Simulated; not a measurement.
# ScS (Fm-3m): from the cell to its phonons

Aim: the vibrations of ScS (Fm-3m), their spectra, and whether the structure is stable.

Main program and level: unnamed code; DFT PBEsol, scalar-relativistic, plane waves, PAW.

The database entry behind the starting cell differs from later determinations by our own check (about 0.5 % short, Sc-poor sample), so it need not match the best structure at ambient conditions.

**1. Starting point**

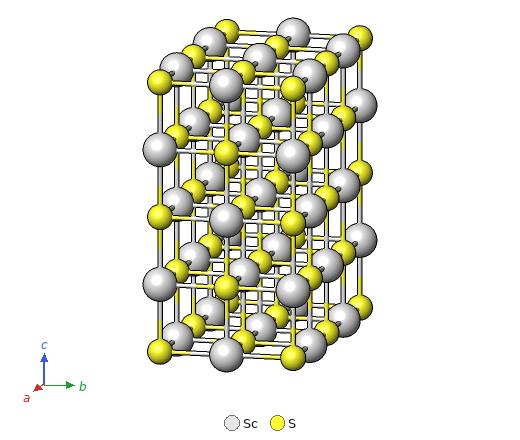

The starting structure, seen slightly off an axis (scandium white, sulfur yellow). 2×1×2 cells are drawn. This picture shows the conventional cell, with its axes. Some periodic images of atoms are drawn too.

**2. Bringing the structure to rest**

Harmonic phonons are second derivatives at a point where the forces vanish, and they are wanted at zero stress, so atoms and cell are relaxed first.

input.yaml reads:

```yaml
crystal:
  lattice:
    - [0.0, 2.583, 2.583]
    - [2.583, 0.0, 2.583]
    - [2.583, 2.583, 0.0]
  atoms:
    - { symbol: Sc, position: [0.5, 0.5, 0.5] }
    - { symbol: S, position: [0.0, 0.0, 0.0] }
kpoints:
  mp_grid: { grid: [12, 12, 12] }
hamiltonian:
  xc: pbesol
scf:
  occupations: { method: gaussian, width: 0.1 }
output:
  forces: true
  stress: true
  eigenvalues: true
  write_density: true
  write_potential: true
  elf: true
  volumetric_format: npy
relax:
  adjacent_minimum: "off"
  f_tol: 0.005
  max_steps: 80
  cell: { stress_tol: 0.05 }
```

The run is started by

```sh
dft run input.yaml --threads 4 --pin off --max-ram 7168MiB --backend cpu --events-out ev --progress --plain --runs-dir out
```

Numbers of over 12 decimals in the logs are rounded to 6 here.

Log:

```text
Engine: dft, x86_64-unknown-linux-gnu
Pseudopotentials: kind: paw
Pseudopotential: Sc, paw, valence charge 11, recommended cutoff 420 eV (normal), Sc.paw
Pseudopotential: S, paw, valence charge 6, recommended cutoff 420 eV (normal), S.paw
Functional definition: PBEsol
  exchange = pbesol_x
  correlation = pbesol_c
Crystal: 2 atoms, lattice volume = 34.467 Å³
Basis set: ecut = 420 eV, 645 PW (Γ), exchange–correlation on 50×50×50 points (8 copies of the dense FFT grid, shifted against one another)
Bands: 13, of which v1, the nominal top of the filled ones, is band 9 counted from 1 (8 counted from 0)
Symmetry: 48 space group operations
Space group: Fm-3m (ITA 225), of the structure as read, at distance tolerance 3.3e-5 Å
k-points: 72 of 1728
Non-local potential: Sc, projectors of the file, l = 0: 3, l = 1: 2, l = 2: 3, l = 3: 1
Non-local potential: S, projectors of the file, l = 0: 2, l = 1: 2, l = 2: 2
PAW form: soft (Blöchl's): semilocal exchange-correlation on the pseudo side does not see the compensation charge
PAW frozen core: Sc, regenerated for the run's functional, and the local potential with it (the file was generated under x = pbe(κ = 0.804, μ = 0.219515), c = pbe(β = 0.066725))
PAW frozen core: S, regenerated for the run's functional, and the local potential with it (the file was generated under x = pbe(κ = 0.804, μ = 0.219515), c = pbe(β = 0.066725))
PAW one-centre angular grid: Sc, 590 points (default); XC on 64 Gauss nodes
PAW one-centre angular grid: S, 110 points (default); XC on 64 Gauss nodes
Initial density: superposition of atomic densities (neutral atoms: chi_scale 0, normalization atom), corrected by the library's trained network
Initial wavefunctions: pseudopotential atomic-orbital guess
Functional: x = pbesol(κ = 0.804, μ = 0.123457), c = pbesol(β = 0.046)
SCF iter   1: F=—  HF=-3000.287999 eV  |F-HF|=—  |Δ(HF+E_count)|=         —  Δρ=4.28e-3  dr2=8.24e-3  ethr=1.77e-3  ⟨swp⟩=6.0  Hψ=11119  notcnv=0
automatic band count: the SCF goes on with 17 bands, as 13 were too few: the levels above may hold too much charge
preconditioner: auto → none  [insulator: Δε(μ)=0.099 eV  Ē_g=11.312 eV  σ=0.100 eV  W_gap=0.52  n_scr=8 (ndim 8)  ℏωp=19.0 eV  f_vac=0.000  D(μ)=0.58/eV (n_scr^D=0)  ε∞_Penn≈3.8]
SCF iter   2: F=—  HF=-3000.284847 eV  |F-HF|=—  |Δ(HF+E_count)|=   3.15e-3  Δρ=1.87e-3  dr2=1.68e-3  ethr=4.85e-5  ⟨swp⟩=1.8  Hψ=2039  notcnv=0
SCF iter   3: F=—  HF=-3000.284519 eV  |F-HF|=—  |Δ(HF+E_count)|=   3.28e-4  Δρ=3.20e-4  dr2=2.81e-5  ethr=9.88e-6  ⟨swp⟩=2.0  Hψ=1282  notcnv=0
SCF iter   4: F=—  HF=-3000.284500 eV  |F-HF|=—  |Δ(HF+E_count)|=   1.91e-5  Δρ=9.55e-5  dr2=4.80e-6  ethr=1.65e-7  ⟨swp⟩=2.1  Hψ=1559  notcnv=0
iter 5 did not close the SCF: its close was put off for the readings that it lacked (scf_convergence_deferred on its scf_iter line)
SCF iter   5: F=-3000.284499 eV  HF=-3000.284499 eV  |F-HF|=2.54e-8  |Δ(HF+E_count)|=   1.42e-6  Δρ=8.81e-6  dr2=3.76e-8  ethr=2.82e-8  ⟨swp⟩=2.0  Hψ=1255  notcnv=0
SCF iter   6: F=-3000.284499 eV  HF=-3000.284499 eV  |F-HF|=2.01e-10  |Δ(HF+E_count)|=   7.49e-9  Δρ=9.34e-7  dr2=3.10e-10  ethr=2.21e-10  ⟨swp⟩=8.1  Hψ=6693  notcnv=0
SCF 1 converged in 6 iterations: F = -3000.284499 eV  dr2 = 3.10e-10
  greatest PAW one-centre occupation: 0.998 electrons in one spin orbital (limit 2), on the Sc atom at site 0 (counted from 0), in its partial waves of l = 0
relax step   1: F+E_penalty+E_count = -3000.28449862 eV  Δ(F+E_penalty+E_count) = +0.000e0 eV  max|allowed force component| = 2.048e-29 eV/Å  Δτ_max = 0.0000 Å  P = -1.233 GPa  Ω = 34.467 Å³  (6 SCF iters, dr2 threshold 1.00e-7 eV, accepted)
Crystal: 2 atoms, lattice volume = 34.038 Å³
Bands: 17, of which v1, the nominal top of the filled ones, is band 9 counted from 1 (8 counted from 0)
Initial density: handed on by an earlier stage of this run
Initial wavefunctions: those handed on with the density
iter 1 solved again at ethr=2.15e-7 eV; its pass at ethr=3.10e-3 eV (dr2=3.66e-5 eV) is discarded
SCF iter   1: F=—  HF=-3000.286069 eV  |F-HF|=—  |Δ(HF+E_count)|=         —  Δρ=3.02e-4  dr2=4.25e-5  ethr=2.15e-7  ⟨swp⟩=2.0  Hψ=6943  notcnv=0
preconditioner: auto → none  [insulator: Δε(μ)=0.102 eV  Ē_g=11.418 eV  σ=0.100 eV  W_gap=0.53  n_scr=8 (ndim 8)  ℏωp=19.1 eV  f_vac=0.000  D(μ)=0.56/eV (n_scr^D=0)  ε∞_Penn≈3.8]
SCF iter   2: F=—  HF=-3000.286046 eV  |F-HF|=—  |Δ(HF+E_count)|=   2.34e-5  Δρ=1.40e-4  dr2=8.99e-6  ethr=2.15e-7  ⟨swp⟩=1.1  Hψ=1242  notcnv=0
iter 3 did not close the SCF: its close was put off for the readings that it lacked (scf_convergence_deferred on its scf_iter line)
SCF iter   3: F=-3000.286044 eV  HF=-3000.286044 eV  |F-HF|=2.76e-8  |Δ(HF+E_count)|=   1.66e-6  Δρ=1.19e-5  dr2=6.05e-8  ethr=5.29e-8  ⟨swp⟩=1.2  Hψ=1250  notcnv=0
iter 4 did not close the SCF: its close was put off for the readings that it lacked (scf_convergence_deferred on its scf_iter line)
SCF iter   4: F=-3000.286044 eV  HF=-3000.286044 eV  |F-HF|=5.00e-11  |Δ(HF+E_count)|=  8.85e-10  Δρ=2.48e-6  dr2=8.48e-10  ethr=3.56e-10  ⟨swp⟩=2.6  Hψ=1813  notcnv=0
iter 5 did not close the SCF: its close was put off for the readings that it lacked (scf_convergence_deferred on its scf_iter line)
SCF iter   5: F=-3000.286044 eV  HF=-3000.286044 eV  |F-HF|=8.64e-12  |Δ(HF+E_count)|=  1.66e-10  Δρ=2.29e-7  dr2=1.24e-11  ethr=4.99e-12  ⟨swp⟩=1.3  Hψ=1362  notcnv=0
SCF iter   6: F=-3000.286044 eV  HF=-3000.286044 eV  |F-HF|=0.00e0  |Δ(HF+E_count)|=  5.46e-12  Δρ=3.89e-8  dr2=1.58e-13  ethr=1.00e-12  ⟨swp⟩=4.0  Hψ=4169  notcnv=0
SCF 2 converged in 6 iterations: F = -3000.286044 eV  dr2 = 1.58e-13
relax step   2: F+E_penalty+E_count = -3000.28604446 eV  Δ(F+E_penalty+E_count) = -1.546e-3 eV  max|allowed force component| = 2.054e-29 eV/Å  Δτ_max = 0.0000 Å  P = +0.119 GPa  Ω = 34.038 Å³  energy of the carried Pulay correction = +3.541e-5 eV  (6 SCF iters, dr2 threshold 2.00e-7 eV, accepted)
Crystal: 2 atoms, lattice volume = 34.076 Å³
iter 1 solved again at ethr=1.80e-9 eV; its pass at ethr=3.10e-3 eV (dr2=3.07e-7 eV) is discarded
SCF iter   1: F=—  HF=-3000.286070 eV  |F-HF|=—  |Δ(HF+E_count)|=         —  Δρ=2.66e-5  dr2=3.27e-7  ethr=1.80e-9  ⟨swp⟩=2.0  Hψ=6557  notcnv=0
preconditioner: auto → none  [insulator: Δε(μ)=0.102 eV  Ē_g=11.414 eV  σ=0.100 eV  W_gap=0.53  n_scr=8 (ndim 8)  ℏωp=19.1 eV  f_vac=0.000  D(μ)=0.56/eV (n_scr^D=0)  ε∞_Penn≈3.8]
SCF iter   2: F=—  HF=-3000.286055 eV  |F-HF|=—  |Δ(HF+E_count)|=   1.50e-5  Δρ=1.24e-5  dr2=6.94e-8  ethr=1.80e-9  ⟨swp⟩=1.2  Hψ=1257  notcnv=0
iter 3 did not close the SCF: its close was put off for the readings that it lacked (scf_convergence_deferred on its scf_iter line)
SCF iter   3: F=-3000.286055 eV  HF=-3000.286055 eV  |F-HF|=2.93e-10  |Δ(HF+E_count)|=   1.26e-8  Δρ=1.23e-6  dr2=6.06e-10  ethr=4.08e-10  ⟨swp⟩=1.2  Hψ=1247  notcnv=0
iter 4 did not close the SCF: its close was put off for the readings that it lacked (scf_convergence_deferred on its scf_iter line)
SCF iter   4: F=-3000.286055 eV  HF=-3000.286055 eV  |F-HF|=4.55e-13  |Δ(HF+E_count)|=  9.91e-11  Δρ=2.37e-7  dr2=7.94e-12  ethr=3.56e-12  ⟨swp⟩=2.8  Hψ=1845  notcnv=0
iter 5 did not close the SCF: its close was put off for the readings that it lacked (scf_convergence_deferred on its scf_iter line)
SCF iter   5: F=-3000.286055 eV  HF=-3000.286055 eV  |F-HF|=0.00e0  |Δ(HF+E_count)|=  1.82e-12  Δρ=2.28e-8  dr2=7.34e-14  ethr=1.00e-12  ⟨swp⟩=1.0  Hψ=1224  notcnv=0
iter 6 did not close the SCF: its close was put off for the readings that it lacked (scf_convergence_deferred on its scf_iter line)
SCF iter   6: F=-3000.286055 eV  HF=-3000.286055 eV  |F-HF|=0.00e0  |Δ(HF+E_count)|=  4.55e-13  Δρ=2.09e-9  dr2=8.91e-16  ethr=1.00e-12  ⟨swp⟩=1.0  Hψ=1224  notcnv=0
SCF iter   7: F=-3000.286055 eV  HF=-3000.286055 eV  |F-HF|=0.00e0  |Δ(HF+E_count)|=    0.00e0  Δρ=2.56e-10  dr2=1.88e-17  ethr=1.00e-12  ⟨swp⟩=2.0  Hψ=3347  notcnv=0
SCF 3 converged in 7 iterations: F = -3000.286055 eV  dr2 = 1.88e-17
relax step   3: F+E_penalty+E_count = -3000.28605496 eV  Δ(F+E_penalty+E_count) = -1.050e-5 eV  max|allowed force component| = 1.219e-29 eV/Å  Δτ_max = 0.0000 Å  P = -0.002 GPa  Ω = 34.076 Å³  energy of the carried Pulay correction = +3.231e-5 eV  (7 SCF iters, accepted)
Initial wavefunctions: pseudopotential atomic-orbital guess (no wavefunctions were taken with the density)
iter 1 solved again at ethr=4.86e-6 eV; its pass at ethr=3.10e-3 eV (dr2=8.27e-4 eV) is discarded
SCF iter   1: F=—  HF=-3000.286034 eV  |F-HF|=—  |Δ(HF+E_count)|=         —  Δρ=9.43e-6  dr2=3.79e-9  ethr=4.86e-6  ⟨swp⟩=2.2  Hψ=8371  notcnv=0
eigensolver tolerance schedule: the retry pair's looser diagonalisation over-reported the residual by 218269.66 of it (diagonalisation noise at an unbounded share of the residual, at the tolerance the schedule requests for it); recorded, not acted on — ethr = c·dr2/N_el stays at c = 1.0e-1
SCF iter   2: F=—  HF=-3000.286021 eV  |F-HF|=—  |Δ(HF+E_count)|=   1.30e-5  Δρ=6.55e-6  dr2=2.22e-9  ethr=2.23e-11  ⟨swp⟩=2.9  Hψ=2290  notcnv=0
SCF iter   3: F=—  HF=-3000.286021 eV  |F-HF|=—  |Δ(HF+E_count)|=  9.50e-10  Δρ=1.67e-6  dr2=1.75e-10  ethr=1.31e-11  ⟨swp⟩=2.0  Hψ=1622  notcnv=0
iter 4 did not close the SCF: its close was put off for the readings that it lacked (scf_convergence_deferred on its scf_iter line)
SCF iter   4: F=-3000.286021 eV  HF=-3000.286021 eV  |F-HF|=1.09e-11  |Δ(HF+E_count)|=  1.41e-10  Δρ=4.52e-7  dr2=1.86e-11  ethr=1.03e-12  ⟨swp⟩=2.1  Hψ=1782  notcnv=0
iter 5 did not close the SCF: its close was put off for the readings that it lacked (scf_convergence_deferred on its scf_iter line)
SCF iter   5: F=-3000.286021 eV  HF=-3000.286021 eV  |F-HF|=3.18e-12  |Δ(HF+E_count)|=  4.55e-12  Δρ=2.10e-7  dr2=4.14e-12  ethr=1.00e-12  ⟨swp⟩=1.0  Hψ=1224  notcnv=0
iter 6 did not close the SCF: its close was put off for the readings that it lacked (scf_convergence_deferred on its scf_iter line)
SCF iter   6: F=-3000.286021 eV  HF=-3000.286021 eV  |F-HF|=9.09e-13  |Δ(HF+E_count)|=  1.82e-12  Δρ=7.62e-8  dr2=5.18e-13  ethr=1.00e-12  ⟨swp⟩=1.0  Hψ=1224  notcnv=0
iter 7 did not close the SCF: its close was put off for the readings that it lacked (scf_convergence_deferred on its scf_iter line)
SCF iter   7: F=-3000.286021 eV  HF=-3000.286021 eV  |F-HF|=9.09e-13  |Δ(HF+E_count)|=  9.09e-13  Δρ=1.37e-8  dr2=1.74e-14  ethr=1.00e-12  ⟨swp⟩=1.0  Hψ=1224  notcnv=0
SCF iter   8: F=-3000.286021 eV  HF=-3000.286021 eV  |F-HF|=4.55e-13  |Δ(HF+E_count)|=  4.55e-13  Δρ=3.29e-9  dr2=8.93e-16  ethr=1.00e-12  ⟨swp⟩=2.0  Hψ=3357  notcnv=0
SCF 4 converged in 8 iterations: F = -3000.286021 eV  dr2 = 8.93e-16
relax step   4: F+E_penalty+E_count = -3000.28602121 eV  Δ(F+E_penalty+E_count) = +3.375e-5 eV  max|allowed force component| = 1.851e-29 eV/Å  Δτ_max = 0.0000 Å  P = -0.002 GPa  Ω = 34.076 Å³  stress off target by 2.06e-3 GPa  SCF on the basis re-selected at this cell (its energy is not comparable with the rows above)  (8 SCF iters)
basis re-selected at this cell: Δ(F+E_penalty+E_count) = +3.375e-5 eV, ΔP = +0.000 GPa vs the last step (what re-selecting the basis moved, of the pressure what is left beyond the Pulay correction that the steps carried, after the strain that the cell walked since its last selection, with what the two solves' SCF thresholds leave and, on support functions, any second-order correction that the steps lacked; it is no m [...]
SCF converged after 8 iterations
Free energy (F): -3000.286021 eV
Harris-Foulkes:  -3000.286021 eV  (|F-HF|=4.55e-13)
Internal energy: -3000.283208 eV  (E = F + TS)
E sigma→0 (E₀):  -3000.284615 eV
Entropy (-TS):   -0.002813 eV (-1.406 meV/atom)
Fermi energy:    12.524366 eV
--- Per-component energies (eV) ---
  E_band       = -121.729597
  E_kinetic    = 373.737345
  E_local      = -851.578633  (includes V_loc(G=0)·N_el)
  E_nonlocal   = 111.920415
  E_hartree    = 292.856432
  E_xc         = -202.641888
  E_vxc        = -220.194741  (∫ρ·V_xc dr)
  E_paw        = -1516.487149  (= ΣΔE_a)
  E_vpaw       = -121.326861  (= ΣTr[D̂ρ^β])
  E_aug_tail   = 0.000013  (compensation charges beyond the density's cutoff)
  E_ewald      = -1208.280719
  E_core_change = 0.190974  (= ΣΔE_core)
  E_smearing   = -0.002813  (= −TS)
  E_closure    = 0.000000  (closes the sum)
  Σ components = -3000.286021   (vs F -3000.286021, Δ=0.00e0)
--- Forces (eV/Å), atoms counted from 1 ---
  atom   1  Sc     0.00000000    -0.00000000    -0.00000000
  atom   2  S     -0.00000000     0.00000000    -0.00000000
  max |Σ_I F_I| component: 3.45e-29 eV/Å
--- Stress (GPa, compression-positive) ---
       -0.002064      -0.000000      -0.000000
       -0.000000      -0.002064      -0.000000
       -0.000000      -0.000000      -0.002064
  P = ⅓ Tr σ = -0.0021 GPa (-0.021 kbar)
--- Band table (eV; the first three rows and the last of 72) ---
  k-point 0: bands = [... 5 lower, 9.5863, 9.5863, 9.5863, 12.1719, 12.1719, 12.1719, 12.6975, 12.6975, ... 4 higher]
  k-point 1: bands = [... 5 lower, 9.0713, 9.3237, 9.3237, 12.3053, 12.3053, 12.3319, 13.0405, 13.0405, ... 4 higher]
  k-point 2: bands = [... 5 lower, 7.9993, 8.7883, 8.7883, 12.5793, 12.6196, 12.6196, 13.8818, 13.8818, ... 4 higher]
  k-point 71: bands = [... 5 lower, 6.7143, 6.7143, 7.0744, 13.3312, 13.3312, 14.4956, 14.9128, 14.9558, ... 4 higher]
--- Relaxed structure (3 steps of the walk, 3 accepted, 1 SCFs on fresh bases) ---
  F+E_penalty+E_count = -3000.28602121 eV   max|allowed force component| = 1.851e-29 eV/Å   (the final SCF, on the basis selected at the relaxed cell)
  cell:  # Å, volume = 34.0755 Å³
    - [0, 2.573184, 2.573184]
    - [2.573184, 0, 2.573184]
    - [2.573184, 2.573184, 0]
  atoms:
    - { symbol: Sc, position: [0.5, 0.5, 0.5] }
    - { symbol: S, position: [0, 0, 0] }
```

Wall time 2.4 s (4 threads of Intel Xeon Platinum 8375C at 2.90GHz (Ice Lake), shared host); peak memory 0.41 GiB; 8 s of CPU time.

This run has no spin polarisation although its electron count is odd.

Relaxation path:

```csv
step,energy less that of the first step (eV),largest force component (eV/Å),pressure (GPa),volume (Å³)
1,0.0000,0.0000,-1.23,34.47
2,-0.0015,0.0000,0.12,34.04
3,-0.0016,0.0000,0.00,34.08
4*,-0.0015,0.0000,0.00,34.08
```

Relaxation steps marked * repeat the geometry before them on a plane-wave basis chosen anew for their cell, so energy and pressure can jump there.

Forces are held to the 48 operations that the run works with; a distortion that breaks them can't arise in this run.

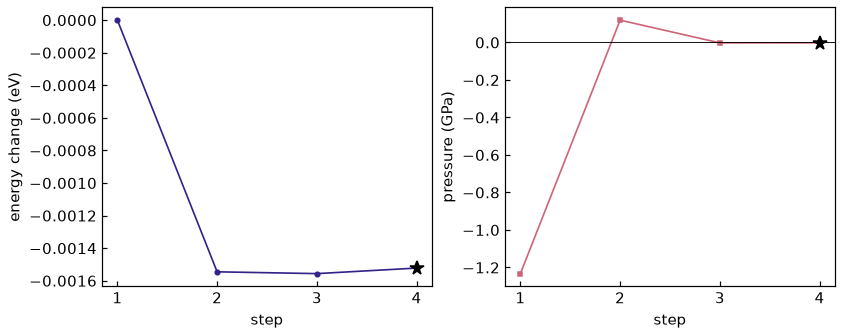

Energy and pressure along the relaxation. Stars mark steps on a basis chosen anew.

| conventional cell, symmetrised | before | after | change |
| --- | --- | --- | --- |
| a (Å) | 5.166 | 5.146 | -0.4 % |
| b (Å) | 5.166 | 5.146 | -0.4 % |
| c (Å) | 5.166 | 5.146 | -0.4 % |
| volume (Å³/atom) | 17.23 | 17.04 | -1.1 % |

The relaxed structure:

```xyz
2
Lattice="0.0000 2.5732 2.5732 2.5732 0.0000 2.5732 2.5732 2.5732 0.0000" Properties=species:S:1:pos:R:3 pbc="T T T"
Sc    2.5732    2.5732    2.5732
S     0.0000    0.0000    0.0000
```

This step gave:

- pressure: -0.002064 GPa
- volume per atom: 17.04 Å³
- gap on the k-mesh: 0 eV

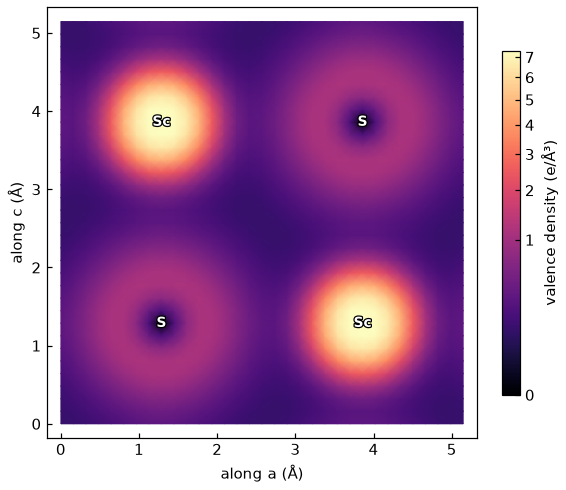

Valence density in the ac plane of the conventional cell at fractional y = 0.000, with atoms of Sc and S within 0.2 Å of it. It is the smooth field of the valence electrons, not physical close to the nuclei. The map starts off the cell's origin, so that atoms lie inside it. The colour scale is stretched toward low values.

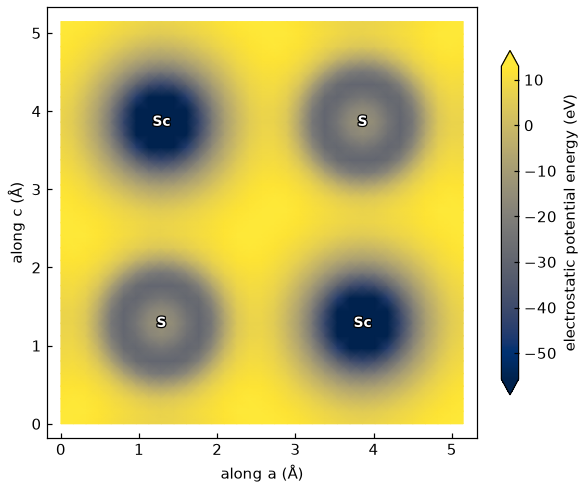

Electrostatic potential energy in the ac plane of the conventional cell at fractional y = 0.000, with atoms of Sc and S within 0.2 Å of it. With pseudopotentials it is smooth inside the atoms' cores, unlike the true potential. The map starts off the cell's origin, so that atoms lie inside it.

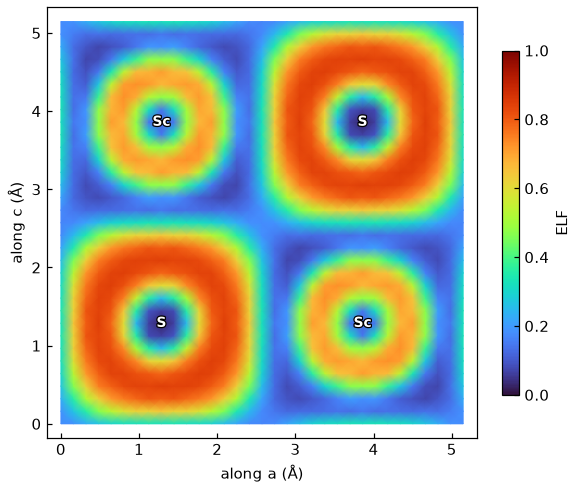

ELF in the ac plane of the conventional cell at fractional y = 0.000, with atoms of Sc and S within 0.2 Å of it. It is the smooth field of the valence electrons, not physical close to the nuclei. The map starts off the cell's origin, so that atoms lie inside it.

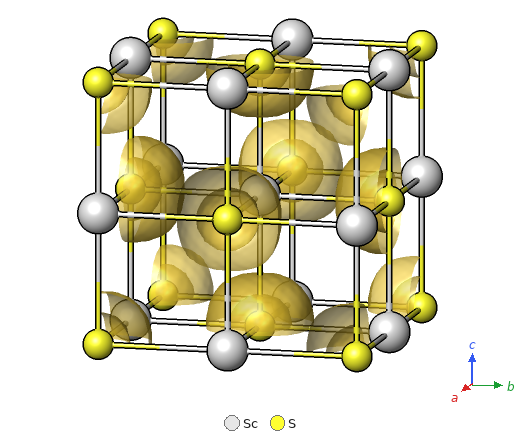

Surface of ELF = 0.77.

In this step the volume went from 17.23 to 17.04 Å³/atom.

(Part 1 of 3 ends here.)

[Logs are printed without paths, hosts, clocks, repeated set-up lines and the standing remarks that a program may print on its own settings, such as how far it seeks lower states.]

[Hosts, paths, dates, database ids (printed as entryN), source tags and the programs' standing remarks are cut or masked in the printed files.]
